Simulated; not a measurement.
## Single-point calculation, with input and output: C3H6

The run: single-point calculation of C3H6. Method and program: RKS PBE-D4/def2-TZVPPD.

The input adds 2 ghost centres (basis functions without nuclei or electrons, not drawn) at the places of a partner molecule, so the energy is that in the basis of the pair. The geometry: rigid move from PBE0-D4/def2-TZVPD.

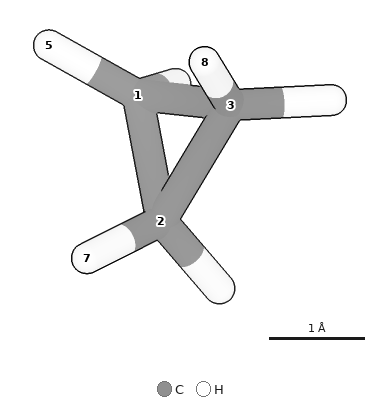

Fig. 1: The structure (stick view, seen at a tilt; atoms are numbered from 1 in the order of the input).

Results in brief:

| quantity | value |
| --- | --- |
| outcome | converged |
| total energy | −3204.7786 eV |
| mean-field energy | −3204.6673 eV |
| dispersion energy | −0.1113 eV |
| SCF solution under orbital rotations | stable |
| hardware | 4 threads of Arm Neoverse V2, 23 GiB of memory available, shared host |
| wall time | 1.6 s (CPU time 5.9 s) |
| peak memory | 0.6 GiB |

Input:
```yaml
crystal:
  periodic: [false, false, false]
  atoms:
    - {symbol: C, position_ang: [0.365348, -0.478103, 1.002386]}
    - {symbol: C, position_ang: [0.387368, 0.648547, 0.015975]}
    - {symbol: C, position_ang: [-0.912500, 0.210585, 0.619402]}
    - {symbol: H, position_ang: [0.544711, -1.467656, 0.597923]}
    - {symbol: H, position_ang: [0.741562, -0.315960, 2.008761]}
    - {symbol: H, position_ang: [0.541847, 0.344307, -1.041203]}
    - {symbol: H, position_ang: [0.796330, 1.597704, 0.353058]}
    - {symbol: H, position_ang: [-1.392658, 0.834303, 1.368322]}
    - {symbol: H, position_ang: [-1.592226, -0.319758, -0.038663]}
basis:
  gaussian:
    orbitals: "def2-TZVPPD.json"
    ghost_atoms:
      - {symbol: O, position_ang: [0.632134, -0.668295, -2.504147]}
      - {symbol: H, position_ang: [-0.024787, -0.562085, -3.199212]}
hamiltonian: {xc: pbe, dispersion: d4}
```

Launched with:
```bash
dft run in.yaml --threads 4 --pin off --events-out ev --progress --plain --max-ram 9574MiB
```

Output:
```
Functional definition: PBE
  name "PBE"
  cite "Perdew, Burke & Ernzerhof, Phys. Rev. Lett. 77, 3865 (1996) doi:10.1103/PhysRevLett.77.3865"
  parent pbe
  parameter kappa = 0.804
  parameter beta = 0.06672455060314922
  exchange = pbe_x(kappa = kappa, mu = beta*pi^2/3)
  correlation = pbe_c(beta = beta)
1110 factors; their error is unknown
mean field evaluation 1: about -3192.4914 eV, gradient 7.1e1 eV
mean field evaluation 2: about -3162.5057 eV, gradient 1.3e2 eV
mean field evaluation 4: about -3204.6967 eV, gradient 2.1e0 eV
mean field evaluation 8: about -3204.7084 eV, gradient 1.9e-2 eV
mean field evaluation 16: about -3204.6673 eV, gradient 3.1e-4 eV
mean field -3204.66727397 eV, -117.7693501171 hartree, gradient 2.3e-5 eV, S^2 0.000000; 0 other end points of the search recorded, 0 dependent functions left out
reference -3204.66731635 eV, -117.7693516742 hartree; 12, 12 occupied and 258, 258 virtual orbitals, 1110 factors
Total energy: -3204.77859014 eV, -117.7734409108 hartree
```
